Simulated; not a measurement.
# The substitutional impurity Sb_Al in Al2O3 (R-3c) at charge 0, part 2 of 2

Wanted: the geometry of Sb_Al at charge 0 in Al2O3 (R-3c), and the states that it brings. We take a cell of 80 host atoms with 1 Al taken out and 1 Sb put in.

Plane-wave PAW DFT, PBEsol; relaxation and single points of a defect supercell.

So far: The structure; Geometry, PBEsol.

### 3. Single point

Level of this step: plane-wave PAW DFT, PBEsol; single point of a neutral defect supercell on the structure relaxed with PBEsol; PAW set soft_1.

The relaxed structure is kept and the sampling changed to a 2×2×2 shifted mesh. This run also reports how far each state near the gap is spread.

The sampling is now a 2×2×2 shifted mesh.

File q0.point/input.yaml:

```yaml
crystal:
  checkpoint: "../q0.relax.run"
  host: checkpoint
basis:
  ecutwfc: 420
  xc_grid: 2
hamiltonian:
  xc: pbesol
  pseudopotentials: { kind: paw, paw: { folder: soft_1 }, xc_functional: pbe }
kpoints:
  mp_grid: { grid: [2, 2, 2], shift: [0.5, 0.5, 0.5] }
scf:
  occupations: { method: fermi_dirac, width: 0.01 }
  max_iter: 60
output:
  forces: true
  eigenvalues: true
  charged_corrections:
    epsilon: [3.29, 3.29, 3.26]
    static_epsilon: [9.66, 9.66, 11.75]
    defect_position: [0.426023, 0.426023, 0.426023]
  eigenstates: { localisation: true }
  populations: true
  band_densities: [{ bands: [v1, v1] }, { bands: [c1, c1] }]
  write_density: true
  write_potential: true
  volumetric_format: npy
  elf: true
checkpoint:
  read: "../q0.relax.run"
  write: "../q0.point.run"
  compress: false
  write_wavefunctions: false
  write_every: 100000
```

Started as:

```console
$ dft run input.yaml --threads 4 --pin off --max-ram 7536MiB --backend cpu --events-out ev --progress --plain --runs-dir out
```

Numbers of over 12 decimals in the logs are rounded to 6 here.

The log of the run:

```text
[...]
Warning: the atoms were moved onto the symmetric positions of the space group found under crystal.symmetry.tolerance 1.0e-5 (fractional; [...]
Warning: checkpoint.read: the run can stay near the saved state's solution: 28 site(s) moved relative to the saved geometry (max |Δs| = 4.026e-6 fractional); [...]
crystal.checkpoint: the structure is that of <dir>, a `relax` run, at its step 6: its result, under pbesol at a charge of 0 e; 80 atoms read, 0 with a starting moment; crystal.structure_sha256 for this input is
[...]
Crystal: 80 atoms, lattice volume = 684.717 Å³
Basis set: ecut = 420 eV, 13355 PW (Γ), exchange–correlation on 144×144×144 points (8 copies of the dense FFT grid, shifted against one another)
Bands: 278, of which v1, the nominal top of the filled ones, is band 198 counted from 1 (197 counted from 0)
Symmetry: 3 space group operations
[...]
k-points: 2 of 8 (time reversal used)
[...]
iter 1 solved again at ethr=3.75e-7 eV; its pass at ethr=3.10e-3 eV (dr2=1.49e-3 eV) is discarded
[...]
SCF iter   6: F=-49706.764006 eV  HF=-49706.764006 eV  |F-HF|=2.62e-8  |Δ(HF+E_count)|=   3.01e-8  Δρ=3.46e-6  dr2=6.79e-8  ethr=2.53e-11  ⟨swp⟩=14.0  Hψ=4371  notcnv=0
SCF 1 converged in 6 iterations: F = -49706.764006 eV  dr2 = 6.79e-8
[...]
SCF converged after 6 iterations
Free energy (F): -49706.764006 eV
[...]
Internal energy: -49706.764006 eV  (E = F + TS)
E sigma→0 (E₀):  -49706.764006 eV
Fermi energy:    12.311004 eV
[...]
--- Forces (eV/Å), atoms counted from 1 ---
  atom   1  Al     0.00000000     0.00000000     0.01899890
  atom   2  Sb    -0.00000000    -0.00000000    -0.01870569
  [... 15 atoms left out ...]
  atom  18  O     -0.00099073    -0.01403349    -0.02328173
  [... 1 atom left out ...]
  atom  20  O      0.00395002    -0.02592940     0.03732069
  [... 4 atoms left out ...]
  atom  25  O     -0.01165800     0.00787474    -0.02328173
  atom  26  O     -0.02443053     0.00954388     0.03732069
  [... 20 atoms left out ...]
  atom  47  O      0.01264873     0.00615875    -0.02328173
  [... 1 atom left out ...]
  atom  49  O      0.02048051     0.01638552     0.03732069
  [... 3 atoms left out ...]
  atom  53  Al    -0.01473047     0.01041411     0.00987939
  [... 9 atoms left out ...]
  atom  63  Al    -0.00165365    -0.01796401     0.00987939
  [... 17 atoms left out ...]
  max |Σ_I F_I| component: 7.48e-5 eV/Å
--- Band table (eV) ---
[...]
--- Löwdin populations: 80 sites ---
  site symbol       q [e]
     0     Al      1.7743
     1     Sb     13.3886
  [... 15 atoms left out ...]
    17      O      6.7697
  [... 1 atom left out ...]
    19      O      6.7915
  [... 4 atoms left out ...]
    24      O      6.7697
    25      O      6.7915
  [... 20 atoms left out ...]
    46      O      6.7697
  [... 1 atom left out ...]
    48      O      6.7915
  [... 3 atoms left out ...]
    52     Al      1.7666
  [... 9 atoms left out ...]
    62     Al      1.7666
  [... 17 atoms left out ...]
  spilling = 0.007814 (of n_electrons = 396.000000)
--- Band densities, each state counted as filled ---
  window                                       electrons  max residual (eV)  cut levels
  bands: [v1, v1]                               2.000000             2.6e-9           0
  bands: [c1, c1]                               2.000000             2.8e-4           0
```

The job ended after 32 s (4 threads of Arm Neoverse V2, shared host; peak memory 2.1 GiB; 2 min of CPU time).

Reading the cycles: dr2 is the Hartree energy of the density residual (eV), the measure of convergence; HF is the Harris–Foulkes estimate of the energy, which meets the free energy F at convergence.

Under PBEsol at a 2×2×2 shifted mesh the largest force component on this structure is 0.05 eV/Å.

States next to the filling edge at the first k-point, on the run's own zero (eigenstates.tsv). The participation number counts the atoms that a state is spread over, of 80; bands count from 0.

```
spin  band  energy (eV)  occupation  participation  largest share on  share
both   192        7.604        2.00           35.2               O35   0.06
both   193        7.672        2.00           39.1               O76   0.05
both   194        7.708        2.00           37.5               O40   0.06
both   195        7.861        2.00           26.6               O76   0.09
both   196        7.866        2.00           25.5               O76   0.09
both   197       10.506        2.00            6.6               Sb2   0.27
both   198       13.968        0.00            8.6               Sb2   0.31
both   199       14.505        0.00           51.1               Sb2   0.09
both   200       15.130        0.00            7.0               Sb2   0.33
both   201       15.134        0.00            7.0               Sb2   0.33
both   202       15.872        0.00           76.6               Sb2   0.02
```

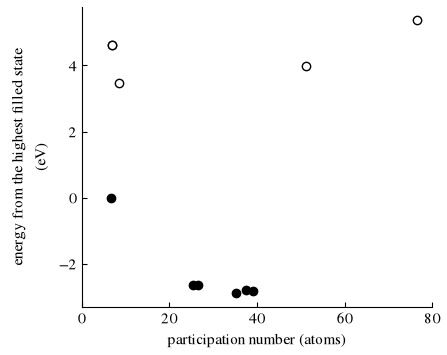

States next to the filling edge at the first k-point: energy against spread. Filled marks are occupied, open marks empty.

Under PBEsol at the first k-point of a 2×2×2 shifted mesh, the highest filled state is spread over 7 of 80 atoms, and the lowest empty one, 3.46 eV above it, is spread over 9 of 80 atoms.

Löwdin populations of the atoms near the centre, and their excess over far atoms of the same element, which can also hold differences between inequivalent host sites (the log counts sites from 0):

```
atom  distance from the centre (Å)  electrons  excess
 Sb2                          0.30     13.389       -
 O47                          2.06      6.770  -0.005
 O18                          2.06      6.770  -0.005
 O25                          2.06      6.770  -0.005
 O49                          2.20      6.791   0.017
 O26                          2.20      6.791   0.017
 O20                          2.20      6.791   0.017
 Al1                          2.63      1.774   0.031
```

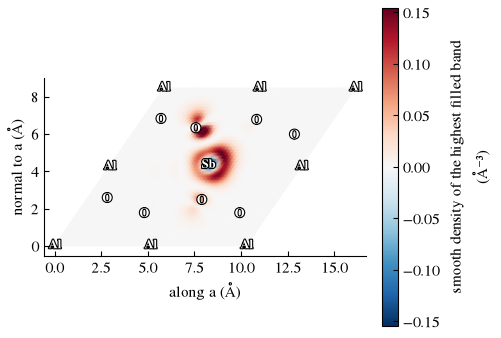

Smooth density of the highest filled band in the ac plane at fractional y = 0.426, through the centre, with atoms of Sb and O and Al within 0.45 Å of it.

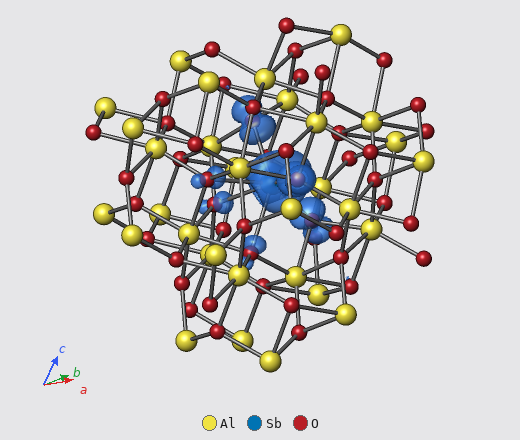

Surfaces of smooth density of the highest filled band = ±0.087 Å⁻³, which hold about 50 % of the integral of its size. The two colours are the two signs. Atoms within 5.5 Å of the centre are drawn.

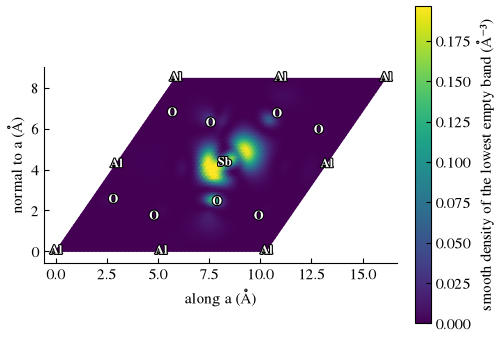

Smooth density of the lowest empty band in the ac plane at fractional y = 0.426, through the centre, with atoms of Sb and O and Al within 0.45 Å of it.

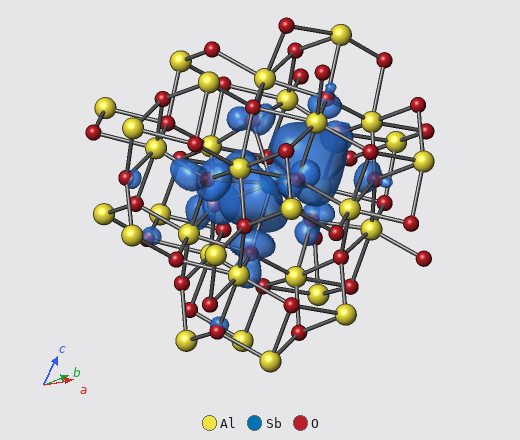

Surface of smooth density of the lowest empty band = 0.019 Å⁻³, which holds about 70 % of the integral of its size. Atoms within 5.5 Å of the centre are drawn.

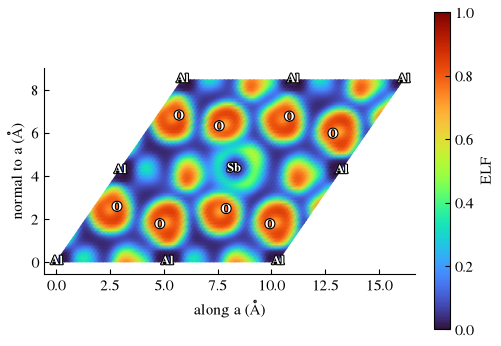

ELF in the ac plane at fractional y = 0.426, through the centre, with atoms of Sb and O and Al within 0.45 Å of it. It is the smooth field of the valence electrons, not physical close to the nuclei.

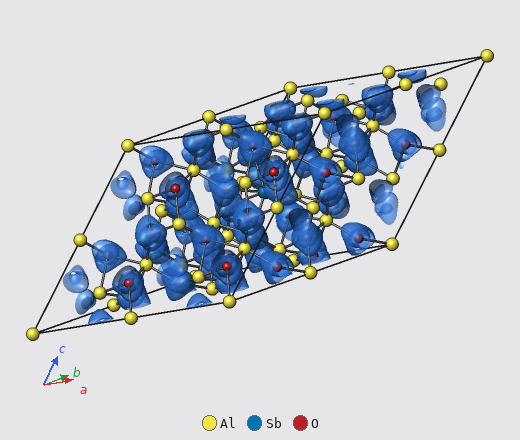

Surface of ELF = 0.79. Bonds to atoms that aren't drawn are left out.

From the caveats of place-levels on the PBEsol run of this state at a 2×2×2 shifted mesh, each cut to its opening words:

- charge 0: its alignment with the host at atomic sites is doubtful: the mean over the far sites moves by -0.0868 eV from their farther parts to their nearer, more than [...]
- charge 0: its displacements don't fall off away from the defect: farther atoms stand 0.02 Å off the host's places

### 4. Results

* charge: 0
* total moment: none, the run has no spin polarisation
* energy gained in the first finished relaxation of this state as set up: 6.94 eV, from the randomly displaced start
* largest displacement from the ideal sites: 0.37 Å
* neighbours of Sb2: O 2.10, O 2.10, O 2.10, O 2.27, O 2.27, O 2.27 Å
* move of Sb2 off its site: 0.30 Å
* highest filled state at the first k-point: spread over 7 of 80 atoms
* lowest empty state at the first k-point: 3.46 eV above it, spread over 9 of 80 atoms

What this shows: At charge 0 the cell relaxes by 6.94 eV from its start (a figure that depends in part on that start) in its first finished relaxation; after the last one (PBEsol) atoms stand up to 0.37 Å from the ideal sites; at the first k-point the highest filled state is spread over 7 of 80 atoms and the lowest empty one lies 3.46 eV above it. place-levels (PBEsol) holds charge 0 at 0 μB, and puts (+1/0) at 2.83 eV (no change of the lowest state) and (0/−1) at 5.74 eV above the valence top, with a gap of 6.04 eV. The energy fell by 6.937 eV from the randomly displaced start; against the sites as typed, O20 ends farthest off, by 0.37 Å, once the mean shift is taken out. Limits: PBEsol makes the gap too small and tends to spread out bound carriers; spin–orbit coupling, which can matter with heavy atoms, is left out.

[Logs are printed without paths, hosts, clocks, repeated set-up lines and the standing remarks that a program may print on its own settings, such as how far it seeks lower states.]

[Hosts, paths, dates, database ids (printed as entryN), source tags and the programs' standing remarks are cut or masked in the printed files.]

[A defect's name tells the site on which it was built; relaxed atoms can leave that site.]

[For some hosts the program warned that the k-mesh of the response run may be too coarse for force constants and the static dielectric constant; such warnings are not shown here.]
